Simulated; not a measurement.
# Nb2CSe2 (model structure) sheet: optical absorption, part 2 of 2

A sheet has no bulk dielectric constant, so the results for Nb2CSe2 (model structure) are given per area. The structure is a model built here, which may or may not match a known phase.

DFT, PBE, plane-wave PAW, default files, scalar-relativistic, independent-particle optical response without local fields.

So far: The structure; Relaxation.

## Step 3: Ground state and bands

The self-consistent density comes first; it also tells whether there is a gap, which decides the occupations and the need for a Drude term.

This step: DFT, PBE, plane-wave PAW, default files, scalar-relativistic, ground state.

The cell differs from the one that the last finished run ended in (c 34.788 → 20.950 Å).

File input.yaml:

```yaml
crystal:
  lattice:
    - [3.3254829295, 0.0, 0.0]
    - [1.6627414647, 2.8799526968, 0.0]
    - [0.0, 0.0, 20.95]
  atoms:
    - { symbol: Nb, position: [0.3333333333, 0.3333333333, 0.4445292573] }
    - { symbol: Nb, position: [0.6666666667, 0.6666666667, 0.5554707427] }
    - { symbol: Se, position: [0.3333333333, 0.3333333333, 0.6419596905] }
    - { symbol: Se, position: [0.6666666667, 0.6666666667, 0.3580403095] }
    - { symbol: C, position: [0.0, 0.0, 0.5] }
kpoints:
  mp_grid: { grid: [9, 9, 1] }
  band_path:
    path:
      - [0.0, 0.0, 0.0]
      - [0.0, -0.5, 0.0]
      - [0.33333333, -0.33333333, 0.0]
      - [0.0, 0.0, 0.0]
    npoints: 20
scf:
  occupations: { method: fermi_dirac, width: 0.05 }
  n_extra_bands: 9
hamiltonian:
  xc: pbe
  pseudopotentials: { kind: paw }
output:
  forces: true
  stress: true
  populations: true
  write_bands: true
```

Run with:

```sh
> dft run input.yaml --threads 4 --pin off --max-ram 8192MiB --backend cpu --events-out ev --progress --plain --runs-dir out
```

Numbers of over 12 decimals in the logs are rounded to 6 here.

The program printed:

```text
[...]
Crystal: 5 atoms, lattice volume = 200.643 Å³
Basis set: ecut = 420 eV, 3983 PW (Γ), exchange–correlation on 48×48×288 points (8 copies of the dense FFT grid, shifted against one another)
Bands: 40, of which v1, the nominal top of the filled ones, is band 31 counted from 1 (30 counted from 0)
Symmetry: 12 space group operations
[...]
k-points: 12 of 81
[...]
SCF iter   1: F=—  HF=-20297.715224 eV  |F-HF|=—  |Δ(HF+E_count)|=         —  Δρ=3.29e-3  dr2=1.30e-1  ethr=1.77e-3  ⟨swp⟩=8.1  Hψ=2159  notcnv=0  defer=4
[...]
SCF iter   7: F=-20297.704791 eV  HF=-20297.704791 eV  |F-HF|=4.66e-8  |Δ(HF+E_count)|=   5.26e-7  Δρ=4.59e-6  dr2=2.89e-8  ethr=1.61e-10  ⟨swp⟩=14.6  Hψ=2606  notcnv=0
SCF 1 converged in 7 iterations: F = -20297.704791 eV  dr2 = 2.89e-8
[...]
NSCF: frozen V_eff on 61 k-points
SCF converged after 7 iterations
Free energy (F): -20297.704791 eV
[...]
Internal energy: -20297.697965 eV  (E = F + TS)
E sigma→0 (E₀):  -20297.701378 eV
Entropy (-TS):   -0.006826 eV (-1.365 meV/atom)
Fermi energy:    2.891882 eV
[...]
--- Forces (eV/Å), atoms counted from 1 ---
  atom   1  Nb    -0.00000000    -0.00000000     0.00067977
  atom   2  Nb     0.00000000     0.00000000    -0.00067977
  atom   3  Se    -0.00000000    -0.00000000    -0.00003335
  atom   4  Se     0.00000000     0.00000000     0.00003335
  atom   5  C      0.00000000     0.00000000     0.00000000
  max |Σ_I F_I| component: 9.25e-18 eV/Å
--- Stress (GPa, compression-positive) ---
       -0.012662       0.000000      -0.000000
        0.000000      -0.012662       0.000000
       -0.000000      -0.000000      -0.001521
  P = ⅓ Tr σ = -0.0089 GPa (-0.089 kbar)
--- Band table (eV; the first three rows and the last of 12) ---
  k-point 0: bands = [... 27 lower, 1.6122, 2.2130, 2.2130, 2.7158, 3.6214, 3.6214, 4.5568, 4.5568, ... 5 higher]
  k-point 1: bands = [... 27 lower, 1.7004, 1.7391, 1.8808, 2.3601, 3.5759, 3.6329, 4.5898, 4.8906, ... 5 higher]
  k-point 2: bands = [... 27 lower, 0.9818, 1.3452, 1.5495, 2.0100, 3.6023, 3.7460, 4.7456, 4.9054, ... 5 higher]
  k-point 11: bands = [... 27 lower, -0.4506, -0.1466, -0.1466, 3.4206, 3.6458, 3.6458, 5.3960, 5.4399, ... 5 higher]
--- Löwdin populations: 5 sites ---
  site symbol       q [e]
     0     Nb     12.4971
     1     Nb     12.4971
     2     Se     16.0796
     3     Se     16.0796
     4      C      4.6507
  spilling = 0.003162 (of n_electrons = 62.000000)
```

It took 2 s on 4 threads of Intel Xeon 6975P-C (Granite Rapids), shared host; peak memory 0.67 GiB; 7.2 s of CPU time.

This step gave:

| Item | Value |
| --- | --- |
| free energy | -20297.7048 eV |
| Fermi energy | 2.892 eV |
| electrons | 62 |
| symmetry operations | 12 |
| gap on the path | 0 eV |

There are states at the Fermi level within the smearing, so the occupations stay smeared and the carriers get a Drude term.

Electronic bands along the path, in eV, zero at the Fermi level; # counts the bands kept:

```tsv
point	#8	#9	#10	#11	#12	#13	#14	#15
Γ	-1.28	-0.68	-0.68	-0.18	0.73	0.73	1.67	1.67
M	-2.31	-2.17	-1.67	-0.81	1.79	1.84	2.50	2.57
K	-3.34	-3.04	-3.04	0.53	0.75	0.75	2.50	2.55
Γ	-1.28	-0.68	-0.68	-0.18	0.73	0.73	1.67	1.67
```

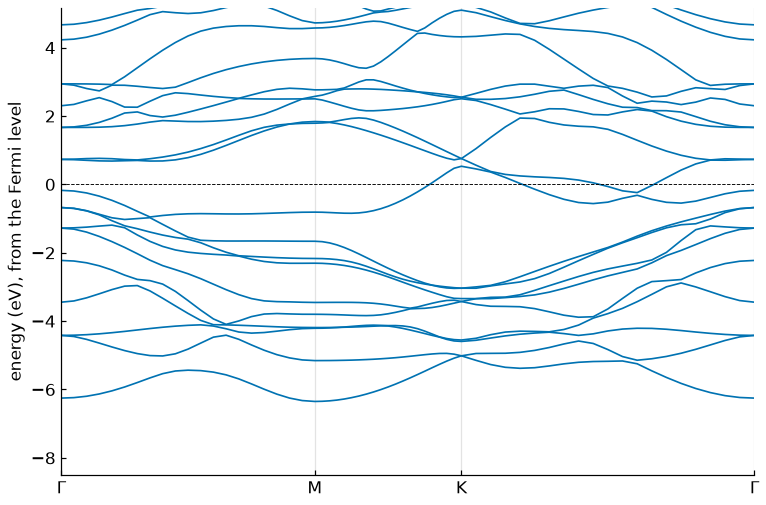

Electronic bands along the path.

## Step 4: Spectrum

With the density converged, the vertical transitions are summed over the zone.

This step: DFT, PBE, plane-wave PAW, default files, scalar-relativistic, independent-particle optical response without local fields.

input.yaml, the sections that differ from step 3:

```yaml
kpoints:
  mp_grid: { grid: [12, 12, 1] }
scf:
  occupations: { method: fermi_dirac, width: 0.05 }
output:
  optics:
    e_range: [0, 20]
    de: 0.05
    sigma: 0.1
    drude_damping: 0.03
    nscf_kmesh: { grid: [18, 18, 1] }
    bands: { spectra_wanted_up_to: 20 }
# crystal, hamiltonian: as in step 3
```

The program printed:

```text
[...]
Crystal: 5 atoms, lattice volume = 200.643 Å³
Basis set: ecut = 420 eV, 3983 PW (Γ)
Bands: 38, of which v1, the nominal top of the filled ones, is band 31 counted from 1 (30 counted from 0)
Symmetry: 12 space group operations
[...]
k-points: 19 of 144
[...]
SCF iter   1: F=—  HF=-20297.710500 eV  |F-HF|=—  |Δ(HF+E_count)|=         —  Δρ=3.19e-3  dr2=1.20e-1  ethr=1.77e-3  ⟨swp⟩=8.1  Hψ=3178  notcnv=0  defer=4
[...]
SCF iter  10: F=-20297.700562 eV  HF=-20297.700562 eV  |F-HF|=6.91e-11  |Δ(HF+E_count)|=  1.09e-11  Δρ=5.47e-8  dr2=8.65e-12  ethr=1.00e-12  ⟨swp⟩=11.0  Hψ=2421  notcnv=0
SCF 1 converged in 10 iterations: F = -20297.700562 eV  dr2 = 8.65e-12
[...]
WARN: output.optics: on 4 of the rows wanted, those up to 20.000 eV, the energy-loss function is not bounded in the bands left out, and is left empty along some axis. In full: what the bands over the 113 summed would add to eps1, eps2 and the energy-loss function is held between a lower and an upper bound (6 Lanczos steps). eps1, eps2 and their loss function (loss_summed_bands) are given on every row as the summed ba [...]
SCF converged after 10 iterations
Free energy (F): -20297.700562 eV
[...]
Internal energy: -20297.690008 eV  (E = F + TS)
E sigma→0 (E₀):  -20297.695285 eV
Entropy (-TS):   -0.010554 eV (-2.111 meV/atom)
Fermi energy:    2.883573 eV
[...]
--- Band table (eV; the first three rows and the last of 19) ---
  k-point 0: bands = [... 27 lower, 1.6185, 2.2194, 2.2194, 2.7219, 3.6228, 3.6228, 4.5643, 4.5643, ... 3 higher]
  k-point 1: bands = [... 27 lower, 1.6869, 1.9516, 1.9870, 2.5142, 3.5780, 3.6534, 4.5743, 4.7475, ... 3 higher]
  k-point 2: bands = [... 27 lower, 1.2839, 1.5322, 1.9263, 1.9846, 3.5816, 3.6327, 4.6998, 4.9386, ... 3 higher]
  k-point 18: bands = [... 27 lower, -0.4456, -0.1433, -0.1433, 3.4264, 3.6518, 3.6518, 5.4012, 5.4471, ... 3 higher]
```

Run time: 36 s. Hardware: 4 threads; peak memory 1.8 GiB; 2.3 min of CPU time.

Numbers from this step:

| Property | Result |
| --- | --- |
| strongest absorbance peak | 3.461 eV |
| peak absorbance | 23.20 % |
| bands summed | 113 |
| spectra valid up to | 27.84 eV |
| program's estimate of the k-sum error in Im epsilon | 0.11 % |
| electrons in the f-sum | 37.54 |

The absorbance of the free sheet, E ∥ x or y has structure finer than the step of the table below, so its rows give means over 1 eV, whole bins alone (the curve runs from 0.3 to 20 eV). Peaks (eV: height): 3.5: 23.2, 4.7: 22.5, 5.8: 18.1, 6.5: 21.8, 7.3: 19.9, 8.8: 19.0, 10.4: 19.6.

Absorbance of the free sheet, E ∥ x or y against photon energy; means over each step:

```tsv
photon energy (eV)	absorbance of the free sheet, E ∥ x or y (%)
1	11.8
2	8.56
3	15.2
4	19.6
5	19.0
6	15.4
7	18.1
8	15.4
9	17.1
10	16.6
11	14.3
12	12.1
13	11.4
14	10.1
15	8.71
16	6.87
17	5.77
18	5.19
19	4.18
```

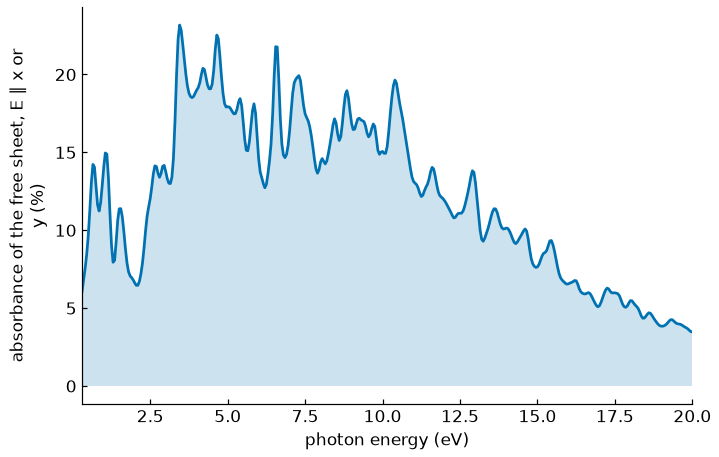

Absorbance of the free sheet, E ∥ x or y against photon energy.

The Im polarisability per area, E ∥ x or y has structure finer than the step of the table below, so its rows give means over 1 eV, whole bins alone (the curve runs from 0.3 to 20 eV). Peaks (eV: height): 0.7: 40.3, 3.5: 14.1.

The Im polarisability per area, E ∥ x or y by photon energy; means over each step:

```tsv
photon energy (eV)	Im polarisability per area, E ∥ x or y (Å)
1	23.9
2	7.61
3	9.54
4	9.80
5	7.55
6	4.84
7	5.07
8	3.62
9	3.65
10	3.17
11	2.43
12	1.82
13	1.57
14	1.28
15	1.01
16	0.732
17	0.569
18	0.481
19	0.363
```

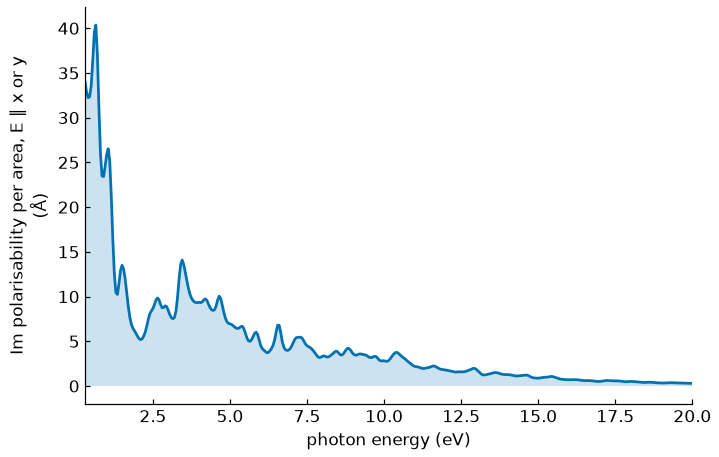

Im polarisability per area, E ∥ x or y, plotted against photon energy.

Re polarisability per area, E ∥ x or y against photon energy:

```tsv
photon energy (eV)	Re polarisability per area, E ∥ x or y (Å)
2	1.45
4	0.792
6	-2.31
8	-1.37
10	-1.59
12	-1.95
14	-1.64
16	-1.39
18	-1.07
20	-0.838
```

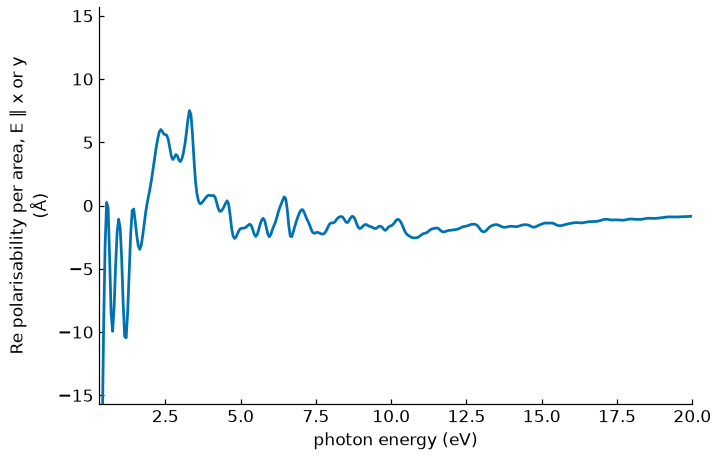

Re polarisability per area, E ∥ x or y against photon energy. Below 1 eV the curve runs off the scale.

## Step 5: What came out

```
gap on the path           : 0 eV
strongest absorbance peak : 3.46 eV
peak absorbance           : 23.2 %
```

What this shows: At this level (PBE, independent particles) the Nb2CSe2 sheet is metallic or nearly so and absorbs 7.9 % of green light at normal incidence. In the base run the highest peak of the absorbance, the carriers’ rise at the lowest energies apart, is 23.2 % of normally incident light, at 3.46 eV (E ∥ x, up to 20 eV). The carriers' damping of 0.03 eV is typed, not computed; it shapes the response at the lowest energies. The run has no spin polarisation; magnetic order or correlation, untested here, could change the spectrum. In the base run the cell is 20.9 Å high, and the in-plane polarisability is (ε − 1) times that height over 4π; a run in another cell uses its own height. The Fermi-Dirac width of 0.05 eV acts as an electron temperature of 580 K in the carriers' term.

[Logs are printed without paths, hosts, clocks, repeated set-up lines and the standing remarks that a program may print on its own settings, such as how far it seeks lower states.]

[Hosts, paths, dates, database ids (printed as entryN), source tags and the programs' standing remarks are cut or masked in the printed files.]
